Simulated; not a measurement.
# MgI2 (P-3m1): V_I, q = −1, part 2 of 2

Wanted: the geometry of V_I at charge −1 in MgI2 (P-3m1), and the states that it brings. We take a cell of 54 host atoms with 1 I taken out.

Plane-wave PAW DFT, PBEsol and PBEsol with spin-orbit coupling; relaxation and single points of a defect supercell at fixed charge in a uniform background.

So far: Set-up; Geometry, PBEsol.

### Step 3. Single point on the relaxed structure

Level of this step: plane-wave PAW DFT, PBEsol; single point of a supercell at fixed charge in a uniform background; PAW set soft_1.

This run also reports how far each state near the gap is spread.

qm1.semi/input.yaml

```yaml
crystal:
  checkpoint: "../qm1.relax.run"
  host: checkpoint
total_charge: -1
basis:
  ecutwfc: 420
  xc_grid: 2
hamiltonian:
  xc: pbesol
  pseudopotentials: { kind: paw, paw: { folder: soft_1 }, xc_functional: pbe }
kpoints:
  mp_grid: { grid: [1, 1, 1], shift: [0.25, 0.25, 0.25] }
scf:
  occupations: { method: fixed }
  max_iter: 100
output:
  forces: true
  charged_corrections:
    epsilon: [4.46, 4.46, 3.81]
    static_epsilon: [8.67, 8.67, 4.48]
    defect_position: [0.555556, 0.444444, 0.381227]
  eigenvalues: true
  eigenstates: { localisation: true }
  populations: true
checkpoint:
  read: "../qm1.relax.run"
  write: "../qm1.semi.run"
  compress: false
  write_wavefunctions: false
  write_every: 100000
```

The run is started by

```console
$ dft run input.yaml --threads 5 --pin off --max-ram 65945MiB --backend cuda --events-out ev --progress --plain --runs-dir out
```

Numbers of over 12 decimals in the logs are rounded to 6 here.

The log of the run:

```text
[...]
crystal.checkpoint: the structure is that of <dir>, a `relax` run, at its step 8: its result, under pbesol at a charge of -1 e; 53 atoms read, 0 with a starting moment; crystal.structure_sha256 for this input is
[...]
GPU FFT provider: cuFFT
GPU libraries: cuBLAS 13.8.2, cuFFT 12.4.0, cuSOLVER 12.3.4
Crystal: 53 atoms, lattice volume = 1867.872 Å³
Basis set: ecut = 420 eV, 36557 PW (Γ), exchange–correlation on 180×180×192 points (8 copies of the dense FFT grid, shifted against one another)
Bands: 466, of which v1, the nominal top of the filled ones, is band 388 counted from 1 (387 counted from 0)
Symmetry: 1 space group operations
[...]
k-points: 1
[...]
Stability of the state it starts from, as read at its close in the unpolarized treatment: not read negative (Ritz values of 1 − χ₀K, real part plus size of imaginary part, from 1.0 to 1.6, by its mixing steps under no symmetry)
[...]
GPU buffer pool allocated for 777600 grid points (all kernels)
[...]
SCF iter   1: F=—  HF=-294598.790089 eV  |F-HF|=—  |Δ(HF+E_count)|=         —  Δρ=1.64e-6  dr2=9.21e-8  ethr=3.75e-11  ⟨swp⟩=3.0  Hψ=1151  notcnv=0
[...]
SCF iter   2: F=-294598.790089 eV  HF=-294598.790089 eV  |F-HF|=4.88e-8  |Δ(HF+E_count)|=   4.96e-8  Δρ=1.08e-6  dr2=4.18e-8  ethr=1.19e-11  ⟨swp⟩=3.0  Hψ=1154  notcnv=0
SCF 1 converged in 2 iterations: F = -294598.790089 eV  dr2 = 4.18e-8
[...]
SCF converged after 2 iterations
Free energy (F): -294598.790089 eV
[...]
Internal energy: -294598.790089 eV  (E = F + TS)
E sigma→0 (E₀):  -294598.790089 eV
Fermi energy:    6.231089 eV
[...]
--- Forces (eV/Å), atoms counted from 1 ---
  atom   1  Mg     0.00107238    -0.00118840    -0.00119770
  atom   2  I     -0.00020884    -0.00026137     0.00155846
  atom   3  I      0.00316043     0.00295131    -0.00041877
  [... 5 atoms left out ...]
  atom   9  I      0.00958430     0.00159243    -0.00065722
  [... 11 atoms left out ...]
  atom  21  I     -0.00640812     0.00997498     0.00000116
  [... 1 atom left out ...]
  atom  23  I      0.00062241     0.00966829    -0.00448330
  [... 3 atoms left out ...]
  atom  27  Mg     0.00286830     0.00101823     0.00573619
  [... 4 atoms left out ...]
  atom  32  I      0.00258823    -0.00783689    -0.00146224
  [... 11 atoms left out ...]
  atom  44  I     -0.01399324     0.00081577     0.00040667
  atom  45  Mg    -0.00593604     0.00024321    -0.01240109
  [... 4 atoms left out ...]
  atom  50  I     -0.00117631    -0.00350804    -0.00002676
  atom  51  Mg     0.00201910    -0.00101091     0.00850695
  [... 2 atoms left out ...]
  max |Σ_I F_I| component: 1.69e-4 eV/Å
[...]
F Makov-Payne    = n/a  (the rows are of the electrons' constant alone; dft place-levels tells what screens the charge)
[...]
--- Band table (eV) ---
[...]
--- Löwdin populations: 53 sites ---
  site symbol       q [e]
     0     Mg      8.6586
     1      I     17.5557
     2      I     17.5951
  [... 5 atoms left out ...]
     8      I     17.5830
  [... 11 atoms left out ...]
    20      I     17.5868
  [... 1 atom left out ...]
    22      I     17.5952
  [... 3 atoms left out ...]
    26     Mg      8.8992
  [... 4 atoms left out ...]
    31      I     17.5837
  [... 11 atoms left out ...]
    43      I     17.5871
    44     Mg      8.9289
  [... 4 atoms left out ...]
    49      I     17.5962
    50     Mg      8.9154
  [... 2 atoms left out ...]
  spilling = 0.005714 (of n_electrons = 776.000000)
```

Wall time 4.1 s (1 × NVIDIA H100 80GB HBM3 with 5 threads of AMD EPYC 7R13 (Zen 3), shared host); peak memory 1.6 GiB; 10 s of CPU time.

From eigenstates.tsv, first k-point; energies on the run's zero. The participation number counts the atoms that a state is spread over, of 53; bands count from 0.

| spin | band | energy (eV) | occupation | participation | largest share on | share |
| --- | --- | --- | --- | --- | --- | --- |
| both | 382 | 4.341 | 2.00 | 17.7 | I5 | 0.11 |
| both | 383 | 4.381 | 2.00 | 14.5 | I52 | 0.18 |
| both | 384 | 4.405 | 2.00 | 18.6 | I52 | 0.12 |
| both | 385 | 4.490 | 2.00 | 11.8 | I5 | 0.19 |
| both | 386 | 4.695 | 2.00 | 7.8 | I40 | 0.28 |
| both | 387 | 6.231 | 2.00 | 6.8 | Mg45 | 0.21 |
| both | 388 | 8.021 | 0.00 | 30.2 | Mg1 | 0.05 |
| both | 389 | 8.043 | 0.00 | 26.8 | Mg36 | 0.06 |
| both | 390 | 8.170 | 0.00 | 12.7 | Mg27 | 0.18 |
| both | 391 | 8.337 | 0.00 | 29.9 | Mg45 | 0.11 |
| both | 392 | 8.404 | 0.00 | 39.7 | Mg45 | 0.06 |

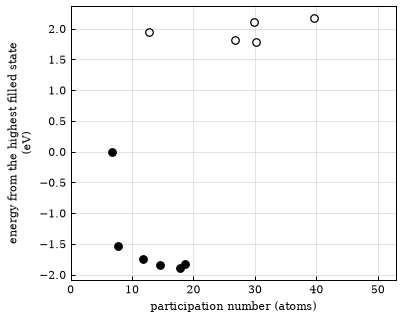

States next to the filling edge at the first k-point: energy against spread. Filled marks are occupied, open marks empty.

Under PBEsol at one point at (¼, ¼, ¼), the highest filled state is spread over 7 of 53 atoms, and the lowest empty one, 1.79 eV above it, is spread over 30 of 53 atoms.

Valence electrons by atom (Löwdin), nearest atoms first, with the excess over far atoms of the same element, which can also hold differences between inequivalent host sites (the log counts sites from 0):

| atom | distance from the centre (Å) | electrons | excess |
| --- | --- | --- | --- |
| Mg45 | 2.32 | 8.929 | 0.271 |
| Mg51 | 2.34 | 8.915 | 0.258 |
| Mg27 | 2.38 | 8.899 | 0.241 |
| I21 | 4.06 | 17.587 | 0.029 |
| I44 | 4.06 | 17.587 | 0.029 |
| I3 | 4.06 | 17.595 | 0.037 |
| I9 | 4.07 | 17.583 | 0.025 |
| I32 | 4.07 | 17.584 | 0.026 |

### Step 4. Single point, PBEsol with spin-orbit coupling

Spin–orbit coupling can split band edges and defect states; the structure is kept. This run also reports how far each state near the gap is spread.

qm1.soc/input.yaml

```yaml
crystal:
  checkpoint: "../qm1.relax.run"
  host: checkpoint
total_charge: -1
basis:
  ecutwfc: 420
  xc_grid: 2
hamiltonian:
  xc: pbesol
  pseudopotentials: { kind: paw_fr, paw: { folder: soft_1 }, xc_functional: pbe }
kpoints:
  mp_grid: { grid: [1, 1, 1], shift: [0.25, 0.25, 0.25] }
magnetization:
  noncollinear: true
  spin_orbit: true
scf:
  occupations: { method: fixed }
  max_iter: 100
output:
  forces: true
  charged_corrections:
    epsilon: [4.46, 4.46, 3.81]
    static_epsilon: [8.67, 8.67, 4.48]
    defect_position: [0.555556, 0.444444, 0.381227]
  eigenvalues: true
  eigenstates: { localisation: true }
  populations: true
checkpoint:
  write: "../qm1.soc.run"
  compress: false
  write_wavefunctions: false
  write_every: 100000
```

The log of the run:

```text
[...]
non-collinear run that drives no moment, with spin-orbit: no starting moment large enough to seed its density (crystal.atoms[].spin), no starting occupations that ask for one, no magnetisation constraint and no magnetic field, so the semilocal B_xc is pinned [...]
[...]
GPU FFT provider: cuFFT
GPU libraries: cuBLAS 13.8.2, cuFFT 12.4.0, cuSOLVER 12.3.4
Crystal: 53 atoms, lattice volume = 1867.872 Å³
Basis set: ecut = 420 eV, 36557 PW (Γ), exchange–correlation on 180×180×192 points (8 copies of the dense FFT grid, shifted against one another)
Bands: 932, of which v1, the nominal top of the filled ones, is band 776 counted from 1 (775 counted from 0)
Symmetry: 1 space group operations + 1 with time reversal
k-points: 1
Projection manifold: j_resolved (fully-relativistic pseudo-atomic orbitals)
[...]
atom  32  I      0.00434844    -0.00654611    -0.01036589
  [... 11 atoms left out ...]
  atom  44  I     -0.01406244    -0.00159924    -0.00861552
  atom  45  Mg    -0.01358966     0.00471784    -0.01832895
  [... 4 atoms left out ...]
  atom  50  I     -0.00287360    -0.00245496    -0.00953633
  atom  51  Mg     0.00210093    -0.00999832     0.00253192
  [... 2 atoms left out ...]
  max |Σ_I F_I| component: 3.18e-5 eV/Å
[...]
--- Band table (eV) ---
[...]
--- Löwdin populations: 53 sites ---
  site symbol       q [e]
     0     Mg      8.6618
     1      I     17.5534
     2      I     17.5927
  [... 5 atoms left out ...]
     8      I     17.5806
  [... 11 atoms left out ...]
    20      I     17.5844
  [... 1 atom left out ...]
    22      I     17.5929
  [... 3 atoms left out ...]
    26     Mg      8.9014
  [... 4 atoms left out ...]
    31      I     17.5813
  [... 11 atoms left out ...]
    43      I     17.5847
    44     Mg      8.9311
  [... 4 atoms left out ...]
    49      I     17.5938
    50     Mg      8.9176
  [... 2 atoms left out ...]
  spilling = 0.005747 (of n_electrons = 776.000000)
[key lines of the parts left out:]
SCF converged after 11 iterations
Magnetization: |M| = 0.0000 μB,  M = (+0.0000, +0.0000, +0.0000) μB
Free energy (F): -294703.353031 eV
Fermi energy:    6.262995 eV
```

The job ended after 16 s (1 × NVIDIA H100 80GB HBM3 with 5 threads; peak memory 5.8 GiB; 51 s of CPU time).

The column dr2 measures how far the density is from self-consistency, as an energy; F and HF (Harris–Foulkes) agree once it is small.

Under PBEsol with spin-orbit coupling at one point at (¼, ¼, ¼) the largest force component on this structure is 0.02 eV/Å.

Under PBEsol with spin-orbit coupling at one point at (¼, ¼, ¼), the highest filled state is spread over 7 of 53 atoms, and the lowest empty one, 1.76 eV above it, is spread over 31 of 53 atoms.

From the caveats of place-levels on the PBEsol with spin-orbit coupling run of this state at one point at (¼, ¼, ¼), each cut to its opening words:

- charge −1: how wide its charge is, is not read beside other atoms or cores, and a band state would take no correction
- charge −1: its alignment with the host at atomic sites is doubtful: the mean over the far sites moves by +0.1260 eV from their farther parts to their nearer, more than [...]

### Step 5. Summary of results

| Property | Result |
| --- | --- |
| charge | −1 |
| energy gained in the first finished relaxation of this state as set up | 1.20 eV, from the randomly displaced start |
| largest displacement from the ideal sites (PBEsol) | 0.61 Å |
| atoms nearest to the centre (PBEsol) | Mg 2.32, Mg 2.34, Mg 2.38, I 4.06, I 4.06, I 4.06, I 4.07, I 4.07, I 4.07 Å |
| correction by place-levels, image charge and alignment (PBEsol with spin-orbit coupling) | 0.45 eV |
| highest filled state at the first k-point (PBEsol, one point at (¼, ¼, ¼)) | spread over 7 of 53 atoms |
| lowest empty state at the first k-point (PBEsol, one point at (¼, ¼, ¼)) | 1.79 eV above it, spread over 30 of 53 atoms |
| highest filled state at the first k-point (PBEsol with spin-orbit coupling, one point at (¼, ¼, ¼)) | spread over 7 of 53 atoms |
| lowest empty state at the first k-point (PBEsol with spin-orbit coupling, one point at (¼, ¼, ¼)) | 1.76 eV above it, spread over 31 of 53 atoms |

At charge −1 the cell relaxes by 1.20 eV from its start (a figure that depends in part on that start) in its first finished relaxation; after the last one (PBEsol) atoms stand up to 0.61 Å from the ideal sites; at the first k-point (PBEsol, one point at (¼, ¼, ¼)) the highest filled state is spread over 7 of 53 atoms and the lowest empty one lies 1.79 eV above it. place-levels (PBEsol with spin-orbit coupling) holds charge −1 at 0 μB, and puts (0/−1) at 2.27 eV (no change of the lowest state) above the valence top, with a gap of 3.17 eV. The energy fell by 1.204 eV from the randomly displaced start; against the sites as typed, Mg45 ends farthest off, by 0.61 Å, once the mean shift is taken out. What this leaves open (PBEsol results): one k-point off the zone centre stands for the whole zone; PBEsol makes the gap too small and tends to spread out bound carriers; spin–orbit coupling, which can matter with heavy atoms, is left out.

[Logs are printed without paths, hosts, clocks, repeated set-up lines and the standing remarks that a program may print on its own settings, such as how far it seeks lower states.]

[Hosts, paths, dates, database ids (printed as entryN), source tags and the programs' standing remarks are cut or masked in the printed files.]

[A defect's name tells the site on which it was built; relaxed atoms can leave that site.]

[For some hosts the program warned that the k-mesh of the response run may be too coarse for force constants and the static dielectric constant; such warnings are not shown here.]
